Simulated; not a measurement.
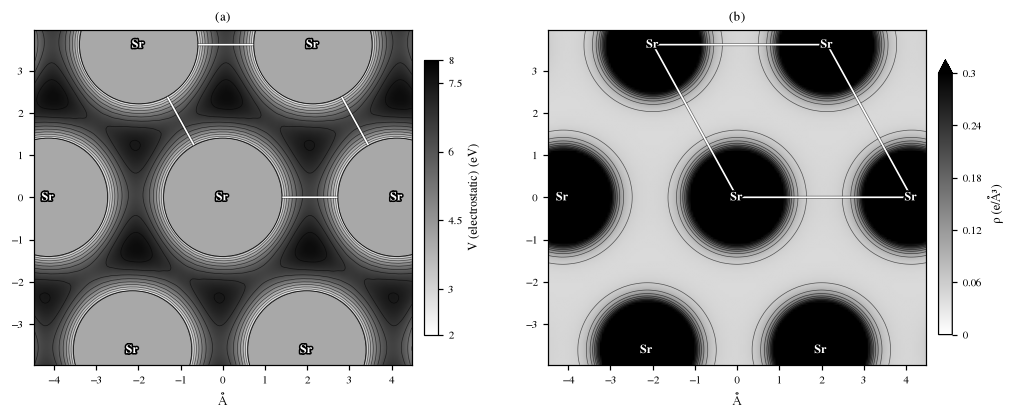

The picture shows: Sr. (a) electrostatic potential energy of an electron; (b) valence charge density (pseudo) on the (010) plane of the conventional cell. Grey discs cover the atomic cores in the potential map.

Space group P2₁/m; changed on purpose from its base cell (mode 4 frozen in at -0.233 Å, normal strain along x +0.0233).

Theory: DFT LDA, scalar-relativistic, plane waves, PAW.

Interpret the plot.

The plane passes through Sr nuclei.
Sr–Sr (4.13 Å): ρ is about 0.04 e/Å³ halfway.
Sr–Sr (4.20 Å): ρ at the midpoint is about 0.05 e/Å³.
Between the atoms the lowest density in this plane is 0.04 e/Å³.
Outside the cores the potential energy rises away from the atoms and is highest about 2.4 Å from the nearest atoms; its zero is arbitrary.

Does the calculation make it a metal, or give it a gap?

It is gapless in this calculation (a metal or semimetal).

Cost: the LDA single point behind this (2 atoms in its input) took 28 s (wall time) on one thread of Arm Neoverse V2, with a peak memory of 0.62 GiB. The host was shared with other jobs. The program was a development build.
